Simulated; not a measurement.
# ZrO2 (P2_1/c): Zr_i (6-fold void), q = +2

How does the lattice of ZrO2 (P2_1/c) respond to Zr_i (6-fold void) at charge +2, and which states lie at the filling edge? The model is a cell of 96 host atoms with 1 Zr put in.

Calculated with an electronic-structure code; plane-wave PAW DFT, r2SCAN; relaxation and single points of a defect supercell at fixed charge in a uniform background.

**1. Set-up**

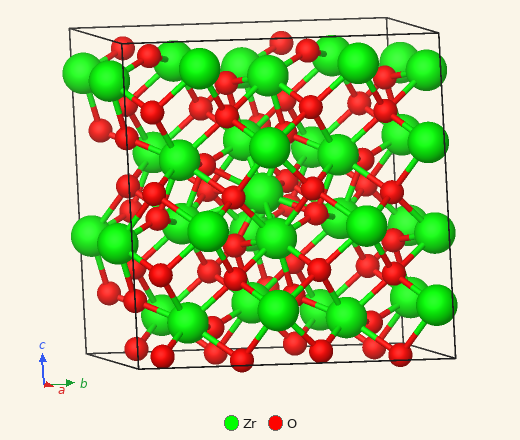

The cell as given, slightly off an axis (zirconium green, oxygen red). Some periodic images of atoms are drawn too.

The cell holds 97 atoms: 33 Zr and 64 O. Cell: a = 10.304 Å, b = 10.454 Å, c = 10.658 Å, α = 90.0°, β = 99.4°, γ = 90.0°. It derives from ZrO2 (space group P2_1/c). Nearest the centre at fractional (0.435, 0.018, 0.234): Zr97 at 0.00 Å, Zr25 at 2.03 Å, O54 at 2.03 Å, O36 at 2.03 Å, O9 at 2.03 Å, O35 at 2.17 Å, O53 at 2.21 Å, O32 at 2.62 Å. The cell carries charge +2.

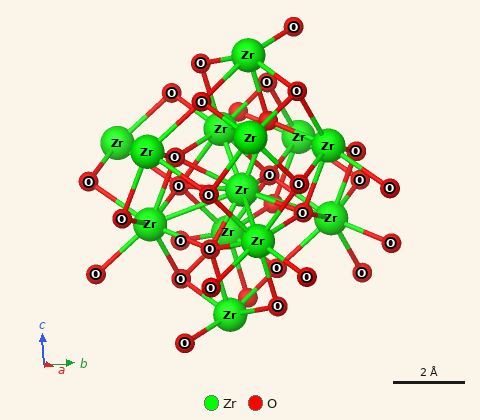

The atoms within 5 Å of the centre.

The host's dielectric constants go in as inputs: principal values (4.99, 5.46, 5.48) for the electrons alone, principal values (17.55, 22.75, 24.92) with the ions, computed on the host (DFPT, PBEsol, on the r2SCAN cell), and a cell off the functional's own equilibrium shifts the ionic part.

The cell's shortest repeat is 10.3 Å.

Spin is on, and the cell's moment is fixed at 2 μB.

**2. Relaxation, r2SCAN**

Each atom starts 0.05 Å or so off its site in a random direction. Forces are taken at one point at (¼, ¼, ¼). The cell holds 2 electrons fewer than the neutral one, with a uniform background that keeps it neutral on the whole. The moment is locked at 2 μB to get this spin state; other moments, where tried, are runs of their own.

qp2_M2.relax/input.yaml

```yaml
crystal:
  lattice:
    - [10.30448712, 0.0, 0.00352834]
    - [0.0, 10.45403705, 0.0]
    - [-1.74354127, 0.0, 10.51483505]
  atoms:
    - { symbol: Zr, position: [0.36192815, 0.47894413, 0.39512011] }
    - { symbol: Zr, position: [0.36192815, 0.27105587, 0.14512011] }
    - { symbol: Zr, position: [0.13807185, 0.22894413, 0.35487989] }
    - { symbol: Zr, position: [0.13807185, 0.02105587, 0.10487989] }
    - { symbol: O, position: [0.0346024, 0.08315554, 0.42201239] }
    - { symbol: O, position: [0.0346024, 0.16684446, 0.17201239] }
    - { symbol: O, position: [0.27519842, 0.12868602, 0.01104655] }
    - { symbol: O, position: [0.22480158, 0.37868602, 0.23895345] }
    - { symbol: O, position: [0.27519842, 0.12131398, 0.26104655] }
[... 1 atom line left out ...]
    - { symbol: O, position: [0.4653976, 0.33315554, 0.32798761] }
    - { symbol: O, position: [0.4653976, 0.41684446, 0.07798761] }
[... 4 atom lines left out ...]
    - { symbol: O, position: [0.0346024, 0.08315554, 0.92201239] }
[... 1 atom line left out ...]
    - { symbol: O, position: [0.27519842, 0.12868602, 0.51104655] }
[... 2 atom lines left out ...]
    - { symbol: O, position: [0.22480158, 0.37131398, 0.98895345] }
[... 2 atom lines left out ...]
    - { symbol: Zr, position: [0.36192815, 0.97894413, 0.39512011] }
    - { symbol: Zr, position: [0.36192815, 0.77105587, 0.14512011] }
    - { symbol: Zr, position: [0.13807185, 0.72894413, 0.35487989] }
[... 3 atom lines left out ...]
    - { symbol: O, position: [0.27519842, 0.62868602, 0.01104655] }
    - { symbol: O, position: [0.22480158, 0.87868602, 0.23895345] }
    - { symbol: O, position: [0.27519842, 0.62131398, 0.26104655] }
    - { symbol: O, position: [0.22480158, 0.87131398, 0.48895345] }
    - { symbol: O, position: [0.4653976, 0.83315554, 0.32798761] }
    - { symbol: O, position: [0.4653976, 0.91684446, 0.07798761] }
    - { symbol: Zr, position: [0.36192815, 0.97894413, 0.89512011] }
[... 8 atom lines left out ...]
    - { symbol: O, position: [0.22480158, 0.87131398, 0.98895345] }
    - { symbol: O, position: [0.4653976, 0.83315554, 0.82798761] }
    - { symbol: O, position: [0.4653976, 0.91684446, 0.57798761] }
[... 2 atom lines left out ...]
    - { symbol: Zr, position: [0.63807185, 0.22894413, 0.35487989] }
    - { symbol: Zr, position: [0.63807185, 0.02105587, 0.10487989] }
    - { symbol: O, position: [0.5346024, 0.08315554, 0.42201239] }
    - { symbol: O, position: [0.5346024, 0.16684446, 0.17201239] }
    - { symbol: O, position: [0.77519842, 0.12868602, 0.01104655] }
    - { symbol: O, position: [0.72480158, 0.37868602, 0.23895345] }
    - { symbol: O, position: [0.77519842, 0.12131398, 0.26104655] }
[... 6 atom lines left out ...]
    - { symbol: Zr, position: [0.63807185, 0.02105587, 0.60487989] }
    - { symbol: O, position: [0.5346024, 0.08315554, 0.92201239] }
    - { symbol: O, position: [0.5346024, 0.16684446, 0.67201239] }
    - { symbol: O, position: [0.77519842, 0.12868602, 0.51104655] }
[... 5 atom lines left out ...]
    - { symbol: Zr, position: [0.86192815, 0.97894413, 0.39512011] }
[... 1 atom line left out ...]
    - { symbol: Zr, position: [0.63807185, 0.72894413, 0.35487989] }
[... 2 atom lines left out ...]
    - { symbol: O, position: [0.5346024, 0.66684446, 0.17201239] }
[... 1 atom line left out ...]
    - { symbol: O, position: [0.72480158, 0.87868602, 0.23895345] }
[... 1 atom line left out ...]
    - { symbol: O, position: [0.72480158, 0.87131398, 0.48895345] }
[... 1 atom line left out ...]
    - { symbol: O, position: [0.9653976, 0.91684446, 0.07798761] }
[... 9 atom lines left out ...]
    - { symbol: O, position: [0.72480158, 0.87131398, 0.98895345] }
[... 2 atom lines left out ...]
    - { symbol: Zr, position: [0.435378, 0.017799, 0.233722] }
  host:
    repeats: [2, 2, 2]
    atoms:
      - { symbol: Zr, position: [0.7238563, 0.95788826, 0.79024022] }
      - { symbol: Zr, position: [0.7238563, 0.54211174, 0.29024022] }
      # ... 10 more atoms of the perfect host
total_charge: 2
basis:
  ecutwfc: 500
  xc_grid: 2
hamiltonian:
  xc: r2scan
  pseudopotentials: { kind: paw, paw: { folder: soft_1 } }
kpoints:
  mp_grid: { grid: [1, 1, 1], shift: [0.25, 0.25, 0.25] }
magnetization:
  spin_polarized: true
  initial_magnetization: 2
  spin_locking: { lock_magnetization: hard }
scf:
  occupations: { method: fixed }
  max_iter: 60
output:
  forces: true
  charged_corrections:
    epsilon: [[5.41, 0.0, 0.17], [0.0, 5.46, 0.0], [0.17, 0.0, 5.06]]
    static_epsilon: [[24.57, 0.0, 1.56], [0.0, 22.75, 0.0], [1.56, 0.0, 17.9]]
    defect_position: [0.435378, 0.017799, 0.233722]
relax:
  f_tol: 0.02
  max_steps: 80
  random_displacement: { amplitude: 0.05, seed: 5322 }
checkpoint:
  write: "../qp2_M2.relax.run"
  compress: false
  write_wavefunctions: true
  write_every: 100000
```

Launch:

```console
dft run input.yaml --threads 6 --pin off --max-ram 37683MiB --backend cuda --events-out ev --progress --plain --runs-dir out
```

Numbers of over 12 decimals in the logs are rounded to 6 here.

Output:

```text
[... repeated set-up lines and file paths are left out, and long positions are rounded to six places ...]
Warning: This run holds its total moment fixed (magnetization.spin_locking.lock_magnetization: hard) and mixes its density by anderson or broyden (scf.mixing.algorithm, typed or taken by auto). [...]
Engine: dft, x86_64-unknown-linux-gnu
Pseudopotentials: kind: paw
Pseudopotential: Zr, paw, valence charge 12, recommended cutoff 500 eV (meta_gga), soft_1/Zr.paw
Pseudopotential: O, paw, valence charge 6, recommended cutoff 500 eV (meta_gga), soft_1/O.paw
Functional definition: r2SCAN
  parameter k0 = 0.174
  parameter k1 = 0.065
  parameter a1 = 4.9479
  exchange = r2scan_x(k0 = k0, k1 = k1, a1 = a1)
  correlation = r2scan_c
device memory: the entry about to start is reckoned to put 9.9 GiB on a device that reports 73.2 GiB free
GPU FFT provider: cuFFT
GPU libraries: cuBLAS 13.8.2, cuFFT 12.4.0, cuSOLVER 12.3.4
Crystal: 97 atoms, lattice volume = 1132.759 Å³
Basis set: ecut = 500 eV, 28759 PW (Γ), exchange–correlation on 160×160×160 points (8 copies of the dense FFT grid, shifted against one another)
Bands: 487, of which v1, the nominal top of the filled ones, is band 389 counted from 1 (388 counted from 0)
Symmetry: 1 space group operations
k-points: 1
Non-local potential: Zr, projectors of the file, l = 0: 3, l = 1: 2, l = 2: 2, l = 3: 1
Non-local potential: O, projectors of the file, l = 0: 2, l = 1: 2, l = 2: 1
PAW form: soft (Blöchl's): semilocal exchange-correlation on the pseudo side does not see the compensation charge
PAW frozen core: Zr, regenerated for the run's functional (the file was generated under x = pbe(κ = 0.804, μ = 0.219515), c = pbe(β = 0.066725))
PAW frozen core: O, regenerated for the run's functional (the file was generated under x = pbe(κ = 0.804, μ = 0.219515), c = pbe(β = 0.066725))
PAW one-centre angular grid: Zr, 590 points (default); XC on 160 Gauss nodes
PAW one-centre angular grid: O, 302 points (default); XC on 160 Gauss nodes
Initial density: superposition of atomic densities (chi_scale 0.1, normalization cell, long waves kept (reshape's long-wave potential 0.50 eV rms))
Starting moments: Σ|m| = 2 μB on 97 of 97 sites
Initial wavefunctions: pseudopotential atomic-orbital guess
GPU buffer pool allocated for 512000 grid points (all kernels)
GPU transforms: local potential: pruned to the plane-wave sphere, on 75×80×80; band sums: pruned to the plane-wave sphere, on 80×80×80
Functional: x = r2scan, c = r2scan; τ floored in thin density (d = 2e-4 eV/Å³)
SCF iter   1: F=—  HF=-175039.634566 eV  |F-HF|=—  |Δ(HF+E_count)|=         —  Δρ=3.64e-2 (↑3.52e-2 ↓3.64e-2)  dr2=1.18e2  dr2_τ=2.49e0  dr2_m=3.12e-1  M=2.000 μB ∫|m|=2.109 μB  β_m=1.20  ethr=3.10e-3  ⟨swp⟩=5.0  Hψ=3218  notcnv=0  defer=190
preconditioner: auto → Resta (q_TF=auto, 2.563 Å⁻¹)  ε∞=3.8  [insulator: Δε(μ)=0.037 eV  Ē_g=17.421 eV  n_scr=316 (ndim 8)  ℏωp=29.2 eV  f_vac=0.000  ε∞_Penn≈3.8]
spin=Collinear: Resta preconditioning applied to the charge; magnetization (m = ρ↑ − ρ↓) channel mixes plain (no charge-response kernel on spin).
SCF iter   2: F=—  HF=-175030.578600 eV  |F-HF|=—  |Δ(HF+E_count)|=    9.06e0  Δρ=2.47e-2 (↑2.34e-2 ↓2.47e-2)  dr2=2.40e1  dr2_τ=5.73e-1  dr2_m=6.56e-1  M=2.000 μB ∫|m|=2.596 μB  β_m=1.20  ethr=3.10e-3  ⟨swp⟩=3.0  Hψ=1833  notcnv=0  defer=191  κ⁻¹=1.0e0(r=1)
SCF iter   3: F=—  HF=-175033.321028 eV  |F-HF|=—  |Δ(HF+E_count)|=    2.74e0  Δρ=1.60e-2 (↑1.60e-2 ↓1.60e-2)  dr2=1.05e1  dr2_τ=1.58e-1  dr2_m=4.17e-2  M=2.000 μB ∫|m|=2.266 μB  β_m=1.20  ethr=3.08e-3  ⟨swp⟩=2.5  Hψ=1794  notcnv=0  defer=189  κ⁻¹=7.3e-2(r=2)
SCF iter   4: F=—  HF=-175034.503547 eV  |F-HF|=—  |Δ(HF+E_count)|=    1.18e0  Δρ=9.01e-3 (↑8.90e-3 ↓9.01e-3)  dr2=2.79e0  dr2_τ=4.42e-2  dr2_m=1.01e-2  M=2.000 μB ∫|m|=2.134 μB  β_m=1.20  ethr=1.34e-3  ⟨swp⟩=2.5  Hψ=1240  notcnv=0  defer=192  κ⁻¹=1.3e-2(r=3)
SCF iter   5: F=—  HF=-175034.664136 eV  |F-HF|=—  |Δ(HF+E_count)|=   1.61e-1  Δρ=3.41e-3 (↑3.32e-3 ↓3.41e-3)  dr2=4.46e-1  dr2_τ=7.85e-3  dr2_m=4.17e-3  M=2.000 μB ∫|m|=2.103 μB  β_m=1.20  ethr=3.58e-4  ⟨swp⟩=2.0  Hψ=1756  notcnv=0  defer=192  κ⁻¹=4.6e-3(r=4)
SCF iter   6: F=—  HF=-175034.671530 eV  |F-HF|=—  |Δ(HF+E_count)|=   7.39e-3  Δρ=1.57e-3 (↑1.40e-3 ↓1.57e-3)  dr2=7.92e-2  dr2_τ=1.51e-3  dr2_m=2.44e-3  M=2.000 μB ∫|m|=2.100 μB  β_m=1.20  ethr=5.73e-5  ⟨swp⟩=2.5  Hψ=1179  notcnv=0  defer=192  κ⁻¹=5.1e-4(r=5)
SCF iter   7: F=—  HF=-175034.690815 eV  |F-HF|=—  |Δ(HF+E_count)|=   1.93e-2  Δρ=9.03e-4 (↑9.03e-4 ↓9.02e-4)  dr2=2.50e-2  dr2_τ=5.03e-4  dr2_m=6.98e-5  M=2.000 μB ∫|m|=2.091 μB  β_m=1.20  ethr=1.02e-5  ⟨swp⟩=3.0  Hψ=1540  notcnv=0  defer=192  κ⁻¹=1.3e-4(r=6)
SCF iter   8: F=—  HF=-175034.702459 eV  |F-HF|=—  |Δ(HF+E_count)|=   1.16e-2  Δρ=3.93e-4 (↑3.24e-4 ↓3.93e-4)  dr2=4.96e-3  dr2_τ=9.41e-5  dr2_m=1.84e-4  M=2.000 μB ∫|m|=2.094 μB  β_m=1.20  ethr=3.21e-6  ⟨swp⟩=2.5  Hψ=1570  notcnv=0  defer=192  κ⁻¹=1.9e-5(r=7)
SCF iter   9: F=—  HF=-175034.700603 eV  |F-HF|=—  |Δ(HF+E_count)|=   1.86e-3  Δρ=1.56e-4 (↑1.50e-4 ↓1.56e-4)  dr2=8.79e-4  dr2_τ=1.73e-5  dr2_m=6.10e-6  M=2.000 μB ∫|m|=2.090 μB  β_m=1.20  ethr=6.37e-7  ⟨swp⟩=2.0  Hψ=1789  notcnv=0  defer=192  κ⁻¹=3.8e-6(r=8)
SCF iter  10: F=—  HF=-175034.700829 eV  |F-HF|=—  |Δ(HF+E_count)|=   2.26e-4  Δρ=7.78e-5 (↑7.67e-5 ↓7.78e-5)  dr2=1.77e-4  dr2_τ=4.68e-6  dr2_m=1.83e-6  M=2.000 μB ∫|m|=2.090 μB  β_m=1.20  ethr=1.13e-7  ⟨swp⟩=2.5  Hψ=1532  notcnv=0  defer=192  κ⁻¹=1.2e-5(r=8)
SCF iter  11: F=—  HF=-175034.700917 eV  |F-HF|=—  |Δ(HF+E_count)|=   8.84e-5  Δρ=3.34e-5 (↑3.34e-5 ↓3.29e-5)  dr2=2.98e-5  dr2_τ=9.57e-7  dr2_m=2.06e-7  M=2.000 μB ∫|m|=2.090 μB  β_m=1.20  ethr=2.27e-8  ⟨swp⟩=2.0  Hψ=1532  notcnv=0  defer=192  κ⁻¹=3.4e-6(r=8)
SCF iter  12: F=-175034.700938 eV  HF=-175034.700934 eV  |F-HF|=4.38e-6  |Δ(HF+E_count)|=   1.64e-5  Δρ=1.74e-5 (↑1.71e-5 ↓1.74e-5)  dr2=8.59e-6  dr2_τ=2.43e-7  dr2_m=4.96e-8  M=2.000 μB ∫|m|=2.090 μB  ethr=1.29e-9  ⟨swp⟩=3.5  Hψ=2539  notcnv=0
SCF 1 converged in 12 iterations: F = -175034.700938 eV  dr2 = 8.59e-6
  greatest PAW one-centre occupation: 1.008 electrons in one spin orbital (limit 2), on the Zr atom at site 96 (counted from 0), in its partial waves of l = 0
relax step   1: F+E_penalty+E_count = -175034.70093806 eV  Δ(F+E_penalty+E_count) = +0.000e0 eV  max|allowed force component| = 1.702e1 eV/Å  Δτ_max = 0.0000 Å  (12 SCF iters, dr2 threshold 1.00e-5 eV, accepted)
[... the SCF cycles and remarks between the steps are left out from here to the last step ...]
[...]
relax step   5: F+E_penalty+E_count = -175043.28750149 eV  Δ(F+E_penalty+E_count) = -4.164e-2 eV  max|allowed force component| = 2.308e-1 eV/Å  Δτ_max = 0.0907 Å  (8 SCF iters, dr2 threshold 7.18e-6 eV, accepted)
relax step   6: F+E_penalty+E_count = -175043.29174125 eV  Δ(F+E_penalty+E_count) = -4.240e-3 eV  max|allowed force component| = 1.355e-1 eV/Å  Δτ_max = 0.0274 Å  (7 SCF iters, dr2 threshold 7.95e-6 eV, accepted)
relax step   7: F+E_penalty+E_count = -175043.29492062 eV  Δ(F+E_penalty+E_count) = -3.179e-3 eV  max|allowed force component| = 7.669e-2 eV/Å  Δτ_max = 0.0137 Å  (6 SCF iters, dr2 threshold 6.33e-6 eV, accepted)
relax step   8: F+E_penalty+E_count = -175043.29594113 eV  Δ(F+E_penalty+E_count) = -1.021e-3 eV  max|allowed force component| = 8.463e-3 eV/Å  Δτ_max = 0.0050 Å  (6 SCF iters, dr2 threshold 1.88e-6 eV, accepted)
iter 1 solved again at ethr=5.55e-11 eV; its pass at ethr=3.10e-3 eV (dr2=4.32e-7 eV) is discarded
SCF iter   1: F=—  HF=-175043.295941 eV  |F-HF|=—  |Δ(HF+E_count)|=         —  Δρ=3.63e-6 (↑3.61e-6 ↓3.63e-6)  dr2=4.31e-7  dr2_τ=7.70e-9  dr2_m=4.39e-9  M=2.000 μB ∫|m|=2.114 μB  β_m=1.20  ethr=5.55e-11  ⟨swp⟩=1.0  Hψ=2368  notcnv=0  defer=187
SCF iter   2: F=—  HF=-175043.295941 eV  |F-HF|=—  |Δ(HF+E_count)|=   6.77e-8  Δρ=2.67e-6 (↑2.67e-6 ↓2.65e-6)  dr2=2.52e-7  dr2_τ=3.90e-9  dr2_m=1.17e-10  M=2.000 μB ∫|m|=2.114 μB  β_m=1.20  ethr=5.55e-11  ⟨swp⟩=2.0  Hψ=1145  notcnv=0  defer=187  κ⁻¹=1.0e0(r=1)
SCF iter   3: F=-175043.295941 eV  HF=-175043.295941 eV  |F-HF|=1.71e-8  |Δ(HF+E_count)|=   9.44e-8  Δρ=1.07e-6 (↑1.07e-6 ↓1.01e-6)  dr2=4.70e-8  dr2_τ=9.06e-10  dr2_m=7.74e-10  M=2.000 μB ∫|m|=2.114 μB  ethr=1.29e-11  ⟨swp⟩=2.0  Hψ=2846  notcnv=0
SCF 9 converged in 3 iterations: F = -175043.295941 eV  dr2 = 4.70e-8
relax step   9: F+E_penalty+E_count = -175043.29594123 eV  Δ(F+E_penalty+E_count) = -9.991e-8 eV  max|allowed force component| = 8.469e-3 eV/Å  Δτ_max = 0.0000 Å  (3 SCF iters, accepted)
NSCF: frozen V_eff on 1 k-points
the band table was solved once a step of the walk had ended and its energy, with any forces and stress, was formed, with the checks that follow a solve (4998 applications of the Hamiltonian). They found nothing against the state; [...]
iter 1 solved again at ethr=6.07e-12 eV; its pass at ethr=3.10e-3 eV (dr2=4.72e-8 eV) is discarded
SCF iter   1: F=—  HF=-175043.295941 eV  |F-HF|=—  |Δ(HF+E_count)|=         —  Δρ=1.07e-6 (↑1.07e-6 ↓1.01e-6)  dr2=4.70e-8  dr2_τ=9.06e-10  dr2_m=7.69e-10  M=2.000 μB ∫|m|=2.114 μB  β_m=1.20  ethr=6.07e-12  ⟨swp⟩=2.0  Hψ=3486  notcnv=0
SCF iter   2: F=-175043.295941 eV  HF=-175043.295941 eV  |F-HF|=9.92e-9  |Δ(HF+E_count)|=   1.05e-8  Δρ=7.87e-7 (↑7.87e-7 ↓7.83e-7)  dr2=3.05e-8  dr2_τ=3.49e-10  dr2_m=1.87e-11  M=2.000 μB ∫|m|=2.114 μB  ethr=6.05e-12  ⟨swp⟩=2.5  Hψ=1760  notcnv=0
SCF 10 converged in 2 iterations: F = -175043.295941 eV  dr2 = 3.05e-8
NSCF: frozen V_eff on 1 k-points
the band table was solved once a step of the walk had ended and its energy, with any forces and stress, was formed, with the checks that follow a solve (3615 applications of the Hamiltonian). They found nothing against the state; [...]
SCF converged after 2 iterations
Stability not checked: this state was not tested for a lower state beside it, because the mixer in use, unlike msr1, does not test its closes by its own steps (another_mixer; see scf.mixing.algorithm and scf.lower_state_search)
Magnetization: 2.0000 μB (390.0000 up, 388.0000 down)
Absolute magnetization: 2.1295 μB (∫|ρ↑−ρ↓|, with the PAW one-centre terms)
Spin contamination: 0.0060 ħ² per cell (⟨S²⟩ above its minimum at these occupations)
Per-site moments (μB) at R_I (Å): [(0.000425642, 0.850837), (0.016288, 0.824812), (0.00362288, 0.840911), [... 94 left out ...]
Free energy (F): -175043.295941 eV
Harris-Foulkes:  -175043.295941 eV  (|F-HF|=9.92e-9)
Internal energy: -175043.295941 eV  (E = F + TS)
E sigma→0 (E₀):  -175043.295941 eV
Fermi energy:    13.393993 (↑ 13.393993, ↓ 10.210293) eV
--- Per-component energies (eV) ---
  E_band       = -3539.788452
  E_kinetic    = 21355.162653
  E_local      = -40154.337764  (includes V_loc(G=0)·N_el)
  E_nonlocal   = 5671.530548
  E_hartree    = 14042.128653
  E_xc         = -9526.274505
  E_vxc        = -13302.264382  (∫ρ·V_xc dr)
  E_paw        = -108900.650064  (= ΣΔE_a)
  E_vpaw       = -6005.636350  (= ΣTr[D̂ρ^β])
  E_aug_tail   = 0.016986  (compensation charges beyond the density's cutoff)
  E_vtau       = 811.484220  (kinetic-family band-sum trace: ∫τ·v_τ [+ j·A + Jᵃ·Aᵃ] dr)
  E_ewald      = -57523.391735
  E_core_change = -7.480712  (= ΣΔE_core)
  E_smearing   = -0.000000  (= −TS)
  E_closure    = 0.000000  (closes the sum)
  E_deformation_potential = 41.170509  (in the stress; not in F)
  Σ components = -175043.295941   (vs F -175043.295941, Δ=0.00e0)
--- Forces (eV/Å), atoms counted from 1 ---
  atom   1  Zr     0.00252232    -0.00149299    -0.00020454
  atom   2  Zr    -0.00383103    -0.00146267    -0.00240297
  [... 6 atoms left out ...]
  atom   9  O     -0.00372736     0.00234422    -0.00246065
  [... 15 atoms left out ...]
  atom  25  Zr     0.00337043     0.00064886    -0.00305780
  atom  26  Zr    -0.00193104    -0.00053764     0.00008636
  [... 5 atoms left out ...]
  atom  32  O      0.00006388    -0.00042348    -0.00521669
  [... 2 atoms left out ...]
  atom  35  O      0.00319607    -0.00549085     0.00007875
  atom  36  O     -0.00149399    -0.00186774    -0.00439143
  [... 15 atoms left out ...]
  atom  52  Zr    -0.00189209     0.00846601     0.00334161
  atom  53  O      0.00630508     0.00581141     0.00290666
  atom  54  O      0.00015949     0.00525958     0.00164130
  [... 42 atoms left out ...]
  atom  97  Zr     0.00354572    -0.00294830     0.00277519
  max |Σ_I F_I| component: 1.90e-3 eV/Å
--- Charged-cell corrections in eV (Makov–Payne, q = +2.000 e, ε = [[24.570, 0.000, 1.560], [0.000, 22.750, 0.000], [1.560, 0.000, 17.900]]) ---
  F (periodic)     = -175043.295941  (uncorrected; the corrections below are reported, never added to it)
  E_corr1          = +0.361692  (monopole, q²α_M/2ε̄L, of the cell on which ε is isotropic)
  F Makov-Payne    = -175042.934249  (F + E_corr1; no measured alignment; for a localised charge, not one spread in a band: unchecked)
  no potential alignment in this run, which stands beside a crystal: run the host's input off dft write-host-input, and read the two finished runs by dft place-levels (neither reads a slab, a wire or a sheet, whose cell leaves a vacuum)
--- Band table (eV) ---
  k-point 0 ↑: bands = ["-38.7089", "-38.6955", "-38.6607", "-38.6547", [... 479 left out ...] "17.7949", "17.8537", "17.8871", "17.9247"]
  k-point 0 ↓: bands = ["-38.7041", "-38.6882", "-38.6597", "-38.6535", [... 479 left out ...] "17.8554", "17.9112", "17.9626", "17.9665"]
--- Relaxed structure (9 steps of the walk, 9 accepted, 0 SCFs on fresh bases) ---
  F+E_penalty+E_count = -175043.29594123 eV   max|allowed force component| = 8.469e-3 eV/Å
  atoms:
    - { symbol: Zr, position: [0.361905, 0.480314, 0.398067] }
    - { symbol: Zr, position: [0.358989, 0.287174, 0.145949] }
    [... 6 atoms left out ...]
    - { symbol: O, position: [0.278715, 0.132766, 0.275121] }
    [... 15 atoms left out ...]
    - { symbol: Zr, position: [0.346064, 0.979381, 0.428524] }
    - { symbol: Zr, position: [0.358635, 0.753225, 0.142782] }
    [... 5 atoms left out ...]
    - { symbol: O, position: [0.238995, 0.889948, 0.241665] }
    [... 2 atoms left out ...]
    - { symbol: O, position: [0.470112, 0.840765, 0.321448] }
    - { symbol: O, position: [0.477239, 0.902498, 0.071545] }
    [... 15 atoms left out ...]
    - { symbol: Zr, position: [0.657614, 0.017560, 0.093638] }
    - { symbol: O, position: [0.526443, 0.081231, 0.409673] }
    - { symbol: O, position: [0.538438, 0.176855, 0.164173] }
    [... 42 atoms left out ...]
    - { symbol: Zr, position: [0.431847, 0.019009, 0.214685] }
```

The job ended after 25 s (1 × NVIDIA H100 80GB HBM3 with 6 threads of AMD EPYC 7R13 (Zen 3), shared host; peak memory 3.2 GiB; 48 s of CPU time).

(Continued in part 2 of 2.)

[Logs are printed without paths, hosts, clocks, repeated set-up lines and the standing remarks that a program may print on its own settings, such as how far it seeks lower states.]

[Hosts, paths, dates, database ids (printed as entryN), source tags and the programs' standing remarks are cut or masked in the printed files.]

[A defect's name tells the site on which it was built; relaxed atoms can leave that site.]

[For some hosts the program warned that the k-mesh of the response run may be too coarse for force constants and the static dielectric constant; such warnings are not shown here.]
